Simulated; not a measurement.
# V_O (+1) in a 48-atom cell of ThGeO4 (I4_1/amd)

Aim: the structure, spin and electronic states of V_O in ThGeO4 (I4_1/amd) with charge +1. The model is a cell of 48 host atoms with 1 O taken out.

Program: an electronic-structure code. Level of theory: plane-wave PAW DFT, PBEsol; relaxation and single points of a defect supercell at fixed charge in a uniform background. Results are calculated unless marked as measured.

### Step 1. Starting point

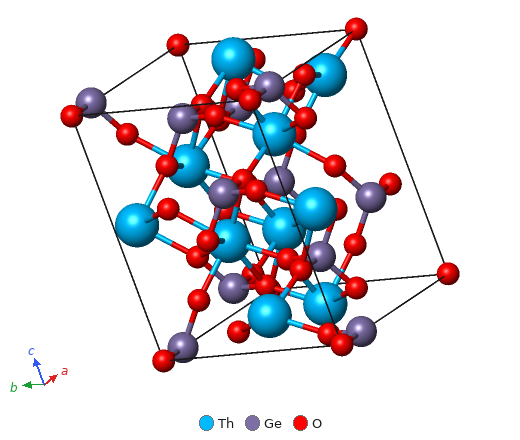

The starting structure, seen from a free direction (thorium blue, germanium purple, oxygen red). Bonds to atoms that aren't drawn are left out. Some periodic images of atoms are drawn too.

The cell holds 47 atoms: 8 Th, 8 Ge and 31 O. Its edges and angles: a = 9.748 Å, b = 9.748 Å, c = 10.235 Å, α = 58.3°, β = 58.3°, γ = 63.3°. It derives from ThGeO4 (space group I4_1/amd). Nearest the centre at fractional (0.319, 0.502, 0.498): Ge15 at 1.76 Å, Th5 at 2.34 Å, Th2 at 2.48 Å, O19 at 2.64 Å, O40 at 2.74 Å, O33 at 2.99 Å, O46 at 2.99 Å, O21 at 3.11 Å. The cell carries charge +1.

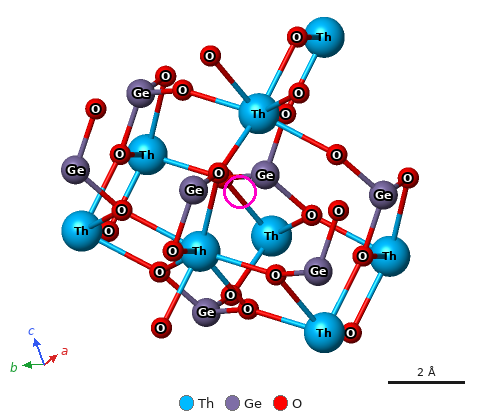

The atoms within 5 Å of the centre. A ring marks the centre wherever it is empty.

The host's dielectric constants go in as inputs: (3.93, 3.93, 4.27) for the electrons alone, (14.55, 14.55, 13.71) with the ions, from a response run on this crystal (DFPT, PBEsol) at that run's own cell.

The cell's shortest repeat is 9.7 Å.

The run is spin-polarised, with the moment locked to 1 μB.

### Step 2. Relaxation, PBEsol

Random displacements of about 0.05 Å break the site symmetry at the start, so that the relaxation can reach a distorted minimum if there is one. Forces are taken at the zone centre alone. The cell holds 1 electron fewer than the neutral one, with a uniform background that keeps it neutral on the whole. The electron count is odd, so at least one spin is unpaired; this run locks the moment at 1 μB.

The input, qp1_M1.relax/input.yaml:

```yaml
crystal:
  lattice:
    - [0.0, 7.23753662, 6.53044721]
    - [7.23753662, 0.0, 6.53044721]
    - [7.23753662, 7.23753662, 0.0]
  atoms:
    - { symbol: Th, position: [0.0, 0.0, 0.5] }
    - { symbol: Th, position: [0.25, 0.25, 0.75] }
    - { symbol: Th, position: [0.5, 0.5, 0.0] }
    - { symbol: Th, position: [0.75, 0.75, 0.25] }
    - { symbol: Th, position: [0.125, 0.625, 0.375] }
    - { symbol: Th, position: [0.375, 0.875, 0.625] }
    - { symbol: Th, position: [0.625, 0.125, 0.875] }
    - { symbol: Th, position: [0.875, 0.375, 0.125] }
    - { symbol: Ge, position: [0.125, 0.625, 0.875] }
    - { symbol: Ge, position: [0.375, 0.875, 0.125] }
    - { symbol: Ge, position: [0.625, 0.125, 0.375] }
    - { symbol: Ge, position: [0.875, 0.375, 0.625] }
    - { symbol: Ge, position: [0.0, 0.0, 0.0] }
    - { symbol: Ge, position: [0.25, 0.25, 0.25] }
    - { symbol: Ge, position: [0.5, 0.5, 0.5] }
    - { symbol: Ge, position: [0.75, 0.75, 0.75] }
    - { symbol: O, position: [0.00179468, 0.81917169, 0.18082831] }
    - { symbol: O, position: [0.25179468, 0.06917169, 0.43082831] }
    - { symbol: O, position: [0.50179468, 0.31917169, 0.68082831] }
    - { symbol: O, position: [0.75179468, 0.56917169, 0.93082831] }
    - { symbol: O, position: [0.12679468, 0.44417169, 0.87320532] }
    - { symbol: O, position: [0.37679468, 0.69417169, 0.12320532] }
    - { symbol: O, position: [0.62679468, 0.94417169, 0.37320532] }
    - { symbol: O, position: [0.87679468, 0.19417169, 0.62320532] }
    - { symbol: O, position: [0.19417169, 0.87679468, 0.30582831] }
    - { symbol: O, position: [0.44417169, 0.12679468, 0.55582831] }
    - { symbol: O, position: [0.69417169, 0.37679468, 0.80582831] }
    - { symbol: O, position: [0.94417169, 0.62679468, 0.05582831] }
    - { symbol: O, position: [0.06917169, 0.25179468, 0.24820532] }
    - { symbol: O, position: [0.31917169, 0.50179468, 0.49820532] }
    - { symbol: O, position: [0.56917169, 0.75179468, 0.74820532] }
    - { symbol: O, position: [0.81917169, 0.00179468, 0.99820532] }
    - { symbol: O, position: [0.24820532, 0.43082831, 0.25179468] }
    - { symbol: O, position: [0.49820532, 0.68082831, 0.50179468] }
    - { symbol: O, position: [0.74820532, 0.93082831, 0.75179468] }
    - { symbol: O, position: [0.99820532, 0.18082831, 0.00179468] }
    - { symbol: O, position: [0.12320532, 0.80582831, 0.69417169] }
    - { symbol: O, position: [0.37320532, 0.05582831, 0.94417169] }
    - { symbol: O, position: [0.62320532, 0.30582831, 0.19417169] }
    - { symbol: O, position: [0.87320532, 0.55582831, 0.44417169] }
    - { symbol: O, position: [0.05582831, 0.37320532, 0.62679468] }
    - { symbol: O, position: [0.30582831, 0.62320532, 0.87679468] }
    - { symbol: O, position: [0.55582831, 0.87320532, 0.12679468] }
    - { symbol: O, position: [0.80582831, 0.12320532, 0.37679468] }
    - { symbol: O, position: [0.18082831, 0.99820532, 0.81917169] }
    - { symbol: O, position: [0.43082831, 0.24820532, 0.06917169] }
    - { symbol: O, position: [0.68082831, 0.49820532, 0.31917169] }
    - { symbol: O, position: [0.93082831, 0.74820532, 0.56917169] }
  supercell: [1, 1, 1]
  defects: [{ vacancy: 29 }]
total_charge: 1
basis:
  ecutwfc: 420
  xc_grid: 2
hamiltonian:
  xc: pbesol
kpoints:
  mp_grid: { grid: [1, 1, 1] }
magnetization:
  spin_polarized: true
  initial_magnetization: 1
  spin_locking: { lock_magnetization: hard }
scf:
  occupations: { method: fixed }
  max_iter: 60
output:
  forces: true
  charged_corrections:
    epsilon: [3.93, 3.93, 4.27]
    static_epsilon: [14.55, 14.55, 13.71]
relax:
  f_tol: 0.02
  max_steps: 80
  random_displacement: { amplitude: 0.05, seed: 6471 }
checkpoint:
  write: "../qp1_M1.relax.run"
  compress: false
  write_wavefunctions: true
  write_every: 100000
```

Started as:

```bash
dft run input.yaml --threads 4 --pin off --max-ram 7536MiB --backend cpu --events-out ev --progress --plain --runs-dir out
```

Numbers of over 12 decimals in the logs are rounded to 6 here.

Output:

```text
[... repeated set-up lines and file paths are left out, and long positions are rounded to six places ...]
Engine: dft, aarch64-unknown-linux-gnu
Pseudopotentials: kind: paw
Pseudopotential: Th, paw, valence charge 12, recommended cutoff 420 eV (normal), Th.paw
Pseudopotential: Ge, paw, valence charge 14, recommended cutoff 420 eV (normal), Ge.paw
Pseudopotential: O, paw, valence charge 6, recommended cutoff 420 eV (normal), O.paw
Functional definition: PBEsol
  exchange = pbesol_x
  correlation = pbesol_c
Crystal: 47 atoms, lattice volume = 684.155 Å³
Basis set: ecut = 420 eV, 13357 PW (Γ), exchange–correlation on 144×144×144 points (8 copies of the dense FFT grid, shifted against one another)
Bands: 244, of which v1, the nominal top of the filled ones, is band 197 counted from 1 (196 counted from 0)
Symmetry: 1 space group operations
k-points: 1
Non-local potential: Th, projectors of the file, l = 0: 3, l = 1: 2, l = 2: 2, l = 3: 3
Non-local potential: Ge, projectors of the file, l = 0: 2, l = 1: 2, l = 2: 3, l = 3: 1
Non-local potential: O, projectors of the file, l = 0: 2, l = 1: 2, l = 2: 1
PAW form: soft (Blöchl's): semilocal exchange-correlation on the pseudo side does not see the compensation charge
PAW frozen core: Th, regenerated for the run's functional, and the local potential with it (the file was generated under x = pbe(κ = 0.804, μ = 0.219515), c = pbe(β = 0.066725))
PAW frozen core: Ge, regenerated for the run's functional, and the local potential with it (the file was generated under x = pbe(κ = 0.804, μ = 0.219515), c = pbe(β = 0.066725))
PAW frozen core: O, regenerated for the run's functional, and the local potential with it (the file was generated under x = pbe(κ = 0.804, μ = 0.219515), c = pbe(β = 0.066725))
PAW one-centre angular grid: Th, 590 points (default); XC on 64 Gauss nodes
PAW one-centre angular grid: Ge, 590 points (default); XC on 64 Gauss nodes
PAW one-centre angular grid: O, 110 points (default); XC on 64 Gauss nodes
Initial density: superposition of atomic densities (chi_scale 0.1, normalization cell, long waves kept (reshape's long-wave potential 0.13 eV rms))
Starting moments: Σ|m| = 1 μB on 47 of 47 sites
Initial wavefunctions: pseudopotential atomic-orbital guess
Functional: x = pbesol(κ = 0.804, μ = 0.123457), c = pbesol(β = 0.046)
SCF iter   1: F=—  HF=-155933.378958 eV  |F-HF|=—  |Δ(HF+E_count)|=         —  Δρ=3.35e-2 (↑3.17e-2 ↓3.35e-2)  dr2=3.56e1  dr2_m=1.13e-1  M=1.000 μB ∫|m|=1.062 μB  β_m=0.30  ethr=3.10e-3  ⟨swp⟩=3.0  Hψ=1498  notcnv=0  defer=84
preconditioner: auto → Resta (q_TF=auto, 2.488 Å⁻¹)  ε∞=4.3  [insulator: Δε(μ)=1.303 eV  Ē_g=15.083 eV  n_scr=172 (ndim 8)  ℏωp=27.6 eV  f_vac=0.000  ε∞_Penn≈4.3]
spin=Collinear: Resta preconditioning applied to the charge; magnetization (m = ρ↑ − ρ↓) channel mixes plain (no charge-response kernel on spin).
SCF iter   2: F=—  HF=-155927.778293 eV  |F-HF|=—  |Δ(HF+E_count)|=    5.60e0  Δρ=2.35e-2 (↑2.23e-2 ↓2.35e-2)  dr2=1.69e1  dr2_m=6.50e-2  M=1.000 μB ∫|m|=1.055 μB  β_m=0.61  ethr=3.10e-3  ⟨swp⟩=3.0  Hψ=728  notcnv=0  defer=88
SCF iter   3: F=—  HF=-155923.504645 eV  |F-HF|=—  |Δ(HF+E_count)|=    4.27e0  Δρ=4.50e-3 (↑4.40e-3 ↓4.50e-3)  dr2=7.56e-1  dr2_m=1.56e-3  M=1.000 μB ∫|m|=1.054 μB  β_m=0.67  ethr=3.10e-3  ⟨swp⟩=4.0  Hψ=1139  notcnv=0  defer=90
SCF iter   4: F=—  HF=-155923.467425 eV  |F-HF|=—  |Δ(HF+E_count)|=   3.72e-2  Δρ=2.40e-3 (↑2.40e-3 ↓2.40e-3)  dr2=1.44e-1  dr2_m=9.11e-5  M=1.000 μB ∫|m|=1.058 μB  β_m=0.70  ethr=1.92e-4  ⟨swp⟩=3.0  Hψ=765  notcnv=0  defer=91
SCF iter   5: F=—  HF=-155923.486454 eV  |F-HF|=—  |Δ(HF+E_count)|=   1.90e-2  Δρ=9.28e-4 (↑8.87e-4 ↓9.28e-4)  dr2=1.96e-2  dr2_m=3.37e-5  M=1.000 μB ∫|m|=1.060 μB  β_m=0.73  ethr=3.65e-5  ⟨swp⟩=3.0  Hψ=698  notcnv=0  defer=91
SCF iter   6: F=—  HF=-155923.494288 eV  |F-HF|=—  |Δ(HF+E_count)|=   7.83e-3  Δρ=4.22e-4 (↑3.99e-4 ↓4.22e-4)  dr2=4.23e-3  dr2_m=9.37e-6  M=1.000 μB ∫|m|=1.060 μB  β_m=0.70  ethr=4.98e-6  ⟨swp⟩=3.0  Hψ=784  notcnv=0  defer=91
SCF iter   7: F=—  HF=-155923.496703 eV  |F-HF|=—  |Δ(HF+E_count)|=   2.41e-3  Δρ=1.36e-4 (↑1.26e-4 ↓1.36e-4)  dr2=4.87e-4  dr2_m=1.42e-6  M=1.000 μB ∫|m|=1.060 μB  β_m=0.73  ethr=1.08e-6  ⟨swp⟩=2.0  Hψ=868  notcnv=0  defer=91
SCF iter   8: F=—  HF=-155923.496993 eV  |F-HF|=—  |Δ(HF+E_count)|=   2.90e-4  Δρ=7.03e-5 (↑6.37e-5 ↓7.03e-5)  dr2=1.07e-4  dr2_m=3.18e-7  M=1.000 μB ∫|m|=1.060 μB  β_m=0.66  ethr=1.24e-7  ⟨swp⟩=2.0  Hψ=840  notcnv=0  defer=91
SCF iter   9: F=—  HF=-155923.497020 eV  |F-HF|=—  |Δ(HF+E_count)|=   2.79e-5  Δρ=2.10e-5 (↑2.07e-5 ↓2.10e-5)  dr2=1.08e-5  dr2_m=1.81e-8  M=1.000 μB ∫|m|=1.060 μB  β_m=0.82  ethr=2.71e-8  ⟨swp⟩=2.0  Hψ=777  notcnv=0  defer=91
SCF iter  10: F=-155923.497032 eV  HF=-155923.497035 eV  |F-HF|=2.93e-6  |Δ(HF+E_count)|=   1.48e-5  Δρ=1.52e-5 (↑1.43e-5 ↓1.52e-5)  dr2=5.07e-6  dr2_m=9.83e-9  M=1.000 μB ∫|m|=1.060 μB  ethr=2.54e-9  ⟨swp⟩=4.0  Hψ=1222  notcnv=0
SCF 1 converged in 10 iterations: F = -155923.497032 eV  dr2 = 5.07e-6
  greatest PAW one-centre occupation: 0.999 electrons in one spin orbital (limit 2), on the Ge atom at site 10 (counted from 0), in its partial waves of l = 2
relax step   1: F+E_penalty+E_count = -155923.49703229 eV  Δ(F+E_penalty+E_count) = +0.000e0 eV  max|allowed force component| = 2.013e0 eV/Å  Δτ_max = 0.0000 Å  (10 SCF iters, dr2 threshold 1.00e-5 eV, accepted)
[... the SCF cycles and remarks between the steps are left out from here to the last step ...]
relax step   2: F+E_penalty+E_count = -155924.19811156 eV  Δ(F+E_penalty+E_count) = -7.011e-1 eV  max|allowed force component| = 1.834e0 eV/Å  Δτ_max = 0.1950 Å  (7 SCF iters, dr2 threshold 1.00e-4 eV, accepted)
relax step   3: F+E_penalty+E_count = -155924.77034909 eV  Δ(F+E_penalty+E_count) = -5.722e-1 eV  max|allowed force component| = 2.157e-1 eV/Å  Δτ_max = 0.0846 Å  (6 SCF iters, dr2 threshold 1.00e-4 eV, accepted)
relax step   4: F+E_penalty+E_count = -155924.77941562 eV  Δ(F+E_penalty+E_count) = -9.067e-3 eV  max|allowed force component| = 2.641e-1 eV/Å  Δτ_max = 0.0425 Å  (7 SCF iters, dr2 threshold 2.91e-6 eV, accepted)
relax step   5: F+E_penalty+E_count = -155924.78662692 eV  Δ(F+E_penalty+E_count) = -7.211e-3 eV  max|allowed force component| = 1.784e-2 eV/Å  Δτ_max = 0.0301 Å  (6 SCF iters, dr2 threshold 4.36e-6 eV, accepted)
iter 1 solved again at ethr=1.72e-10 eV; its pass at ethr=3.10e-3 eV (dr2=6.74e-7 eV) is discarded
SCF iter   1: F=—  HF=-155924.786627 eV  |F-HF|=—  |Δ(HF+E_count)|=         —  Δρ=5.06e-6 (↑4.71e-6 ↓5.06e-6)  dr2=6.72e-7  dr2_m=3.61e-9  M=1.000 μB ∫|m|=1.064 μB  β_m=0.30  ethr=1.72e-10  ⟨swp⟩=1.0  Hψ=1208  notcnv=0  defer=86
SCF iter   2: F=—  HF=-155924.786627 eV  |F-HF|=—  |Δ(HF+E_count)|=   8.59e-8  Δρ=3.06e-6 (↑2.95e-6 ↓3.06e-6)  dr2=3.12e-7  dr2_m=2.12e-9  M=1.000 μB ∫|m|=1.064 μB  β_m=0.52  ethr=1.71e-10  ⟨swp⟩=2.0  Hψ=561  notcnv=0  defer=86
SCF iter   3: F=-155924.786627 eV  HF=-155924.786627 eV  |F-HF|=6.39e-8  |Δ(HF+E_count)|=   2.11e-7  Δρ=1.51e-6 (↑1.46e-6 ↓1.51e-6)  dr2=9.20e-8  dr2_m=3.16e-10  M=1.000 μB ∫|m|=1.064 μB  ethr=2.54e-11  ⟨swp⟩=2.0  Hψ=1569  notcnv=0
SCF 6 converged in 3 iterations: F = -155924.786627 eV  dr2 = 9.20e-8
relax step   6: F+E_penalty+E_count = -155924.78662713 eV  Δ(F+E_penalty+E_count) = -2.082e-7 eV  max|allowed force component| = 1.784e-2 eV/Å  Δτ_max = 0.0000 Å  (3 SCF iters, accepted)
NSCF: frozen V_eff on 1 k-points
the band table was solved once a step of the walk had ended and its energy, with any forces and stress, was formed, with the checks that follow a solve (2296 applications of the Hamiltonian). They found nothing against the state; [...]
SCF converged after 3 iterations
Magnetization: 1.0000 μB (197.0000 up, 196.0000 down)
Absolute magnetization: 1.0670 μB (∫|ρ↑−ρ↓|, with the PAW one-centre terms)
Spin contamination: 0.0017 ħ² per cell (⟨S²⟩ above its minimum at these occupations)
Per-site moments (μB) at R_I (Å): [(8.862878732421485e-5, 0.967125), (0.00590175, 0.939812), (8.873275326241317e-5, 0.967093), [... 44 left out ...]
Free energy (F): -155924.786627 eV
Harris-Foulkes:  -155924.786627 eV  (|F-HF|=6.39e-8)
Internal energy: -155924.786627 eV  (E = F + TS)
E sigma→0 (E₀):  -155924.786627 eV
Fermi energy:    8.396145 (↑ 8.396145, ↓ 7.654327) eV
--- Per-component energies (eV) ---
  E_band       = -1600.173947
  E_kinetic    = 8128.340018
  E_local      = -36588.138785  (includes V_loc(G=0)·N_el)
  E_nonlocal   = 6176.791855
  E_hartree    = 14789.343338
  E_xc         = -5943.515435
  E_vxc        = -4834.378710  (∫ρ·V_xc dr)
  E_paw        = -115585.745002  (= ΣΔE_a)
  E_vpaw       = -4061.554736  (= ΣTr[D̂ρ^β])
  E_aug_tail   = 0.076507  (compensation charges beyond the density's cutoff)
  E_ewald      = -26911.475167
  E_core_change = 9.536044  (= ΣΔE_core)
  E_smearing   = -0.000000  (= −TS)
  E_closure    = 0.000000  (closes the sum)
  E_deformation_potential = 17.102014  (in the stress; not in F)
  Σ components = -155924.786627   (vs F -155924.786627, Δ=0.00e0)
--- Forces (eV/Å), atoms counted from 1 ---
  atom   1  Th    -0.00354973     0.00441104     0.00117188
  atom   2  Th    -0.00008101     0.00277214    -0.01067927
  [... 2 atoms left out ...]
  atom   5  Th     0.00089623    -0.00319069     0.00071842
  [... 9 atoms left out ...]
  atom  15  Ge     0.00067551    -0.00385472    -0.00318074
  [... 3 atoms left out ...]
  atom  19  O      0.00014630    -0.00626453     0.00070943
  [... 1 atom left out ...]
  atom  21  O      0.00187366    -0.00436636     0.00208392
  [... 3 atoms left out ...]
  atom  25  O     -0.00397874     0.00340517     0.00520963
  atom  26  O     -0.00201212    -0.00476953     0.00165411
  [... 6 atoms left out ...]
  atom  33  O     -0.00558732    -0.00286277    -0.00464332
  [... 6 atoms left out ...]
  atom  40  O      0.00000236    -0.00098057    -0.00184783
  [... 5 atoms left out ...]
  atom  46  O      0.00510615    -0.00289830    -0.00457009
  [... 1 atom left out ...]
  max |Σ_I F_I| component: 6.08e-5 eV/Å
--- Charged-cell corrections in eV (Makov–Payne, q = +1.000 e, ε = [14.550, 14.550, 13.710]) ---
  F (periodic)     = -155924.786627  (uncorrected; the corrections below are reported, never added to it)
  E_corr1          = +0.165438  (monopole, q²α_M/2ε̄L, of the cell on which ε is isotropic)
  F Makov-Payne    = -155924.621190  (F + E_corr1; no measured alignment; for a localised charge, not one spread in a band: unchecked)
  no potential alignment in this run, which stands beside a crystal: run the host's input off dft write-host-input, and read the two finished runs by dft place-levels (neither reads a slab, a wire or a sheet, whose cell leaves a vacuum)
--- Band table (eV) ---
  k-point 0 ↑: bands = ["-29.0255", "-28.8964", "-28.8706", "-28.8075", [... 236 left out ...] "13.6901", "13.6976", "13.7142", "13.7266"]
  k-point 0 ↓: bands = ["-29.0182", "-28.8902", "-28.8633", "-28.8052", [... 236 left out ...] "13.6952", "13.7009", "13.7171", "13.7396"]
--- Relaxed structure (6 steps of the walk, 6 accepted, 0 SCFs on fresh bases) ---
  F+E_penalty+E_count = -155924.78662713 eV   max|allowed force component| = 1.784e-2 eV/Å
  atoms:
    - { symbol: Th, position: [-3.059142616294061e-5, 0.002330, 0.498619] }
    - { symbol: Th, position: [0.249370, 0.236593, 0.763137] }
    [... 2 atoms left out ...]
    - { symbol: Th, position: [0.116149, 0.631071, 0.368614] }
    [... 9 atoms left out ...]
    - { symbol: Ge, position: [0.497740, 0.502609, 0.497113] }
    [... 3 atoms left out ...]
    - { symbol: O, position: [0.494602, 0.320384, 0.679331] }
    [... 1 atom left out ...]
    - { symbol: O, position: [0.128561, 0.448267, 0.862312] }
    [... 3 atoms left out ...]
    - { symbol: O, position: [0.198451, 0.865739, 0.313675] }
    - { symbol: O, position: [0.439413, 0.137436, 0.551451] }
    [... 6 atoms left out ...]
    - { symbol: O, position: [0.500404, 0.680178, 0.502209] }
    [... 6 atoms left out ...]
    - { symbol: O, position: [0.066105, 0.378661, 0.621054] }
    [... 5 atoms left out ...]
    - { symbol: O, position: [0.683056, 0.497539, 0.319542] }
    [... 1 atom left out ...]
```

It took 49 s on 4 threads of Arm Neoverse V1, shared host; peak memory 1.4 GiB; 3.2 min of CPU time.

The steps of the relaxation:

```csv
step,energy less that of the first step (eV),largest force component (eV/Å)
1,0.0000,2.0130
2,-0.7011,1.8345
3,-1.2733,0.2157
4,-1.2824,0.2641
5,-1.2896,0.0178
6,-1.2896,0.0178
```

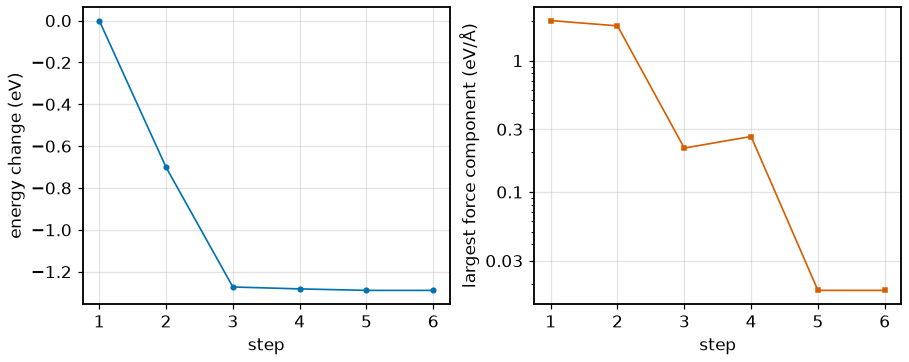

Energy and largest force along the relaxation.

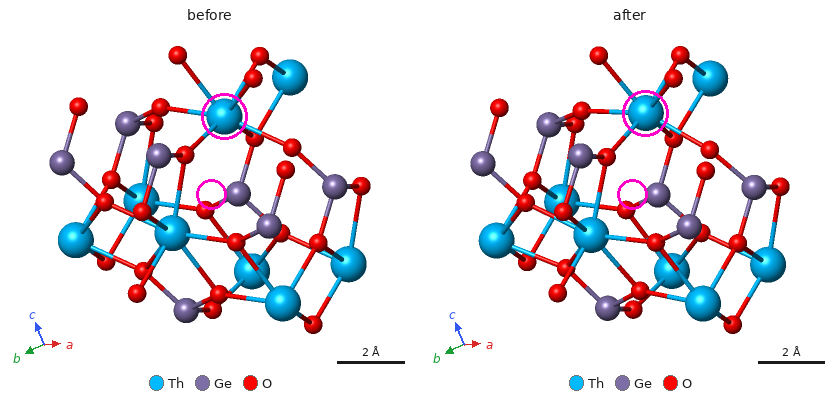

Before and after: the atoms that start within 5 Å of the centre. Th2, which moves most, is ringed if it is among them. A ring with no atom in it marks the empty centre.

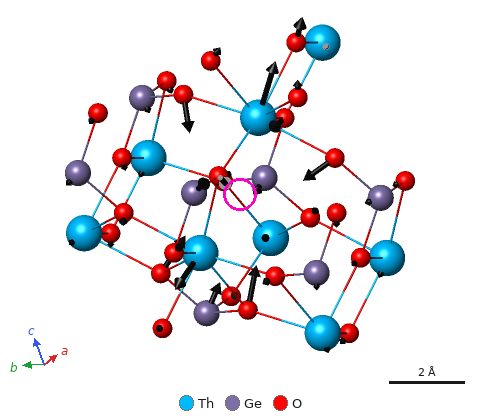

Displacements in the relaxation from the typed sites near the centre, exaggerated, the mean shift taken out; the longest in the cell stands for 0.13 Å. A ring marks the centre wherever it is empty.

The atoms that moved most (Å, from the sites as typed, ahead of the random displacement, the mean shift of all atoms taken out):

```csv
atom,dx,dy,dz,length
Th2,0.000,0.091,-0.097,0.133
Th5,0.000,-0.110,-0.024,0.112
O22,0.021,0.089,-0.050,0.104
O25,-0.021,0.088,-0.050,0.104
O40,0.000,0.033,0.097,0.103
O26,0.047,-0.066,0.033,0.087
O21,-0.047,-0.066,0.033,0.087
O19,0.000,-0.062,-0.045,0.077
```

The largest force component ends at 0.0178 eV/Å, within the tolerance of 0.02 eV/Å. The energy fell by 1.29 eV, counted from the randomly displaced start.

Neighbours of the ideal centre at the end:

```csv
atom,distance (Å)
Ge15,1.738
Th5,2.455
O19,2.581
Th2,2.604
O40,2.631
O33,3.009
O46,3.011
O25,3.015
O22,3.016
O21,3.028
O26,3.031
```

(Continued in part 2 of 2.)

[Logs are printed without paths, hosts, clocks, repeated set-up lines and the standing remarks that a program may print on its own settings, such as how far it seeks lower states.]

[Hosts, paths, dates, database ids (printed as entryN), source tags and the programs' standing remarks are cut or masked in the printed files.]

[A defect's name tells the site on which it was built; relaxed atoms can leave that site.]

[For some hosts the program warned that the k-mesh of the response run may be too coarse for force constants and the static dielectric constant; such warnings are not shown here.]
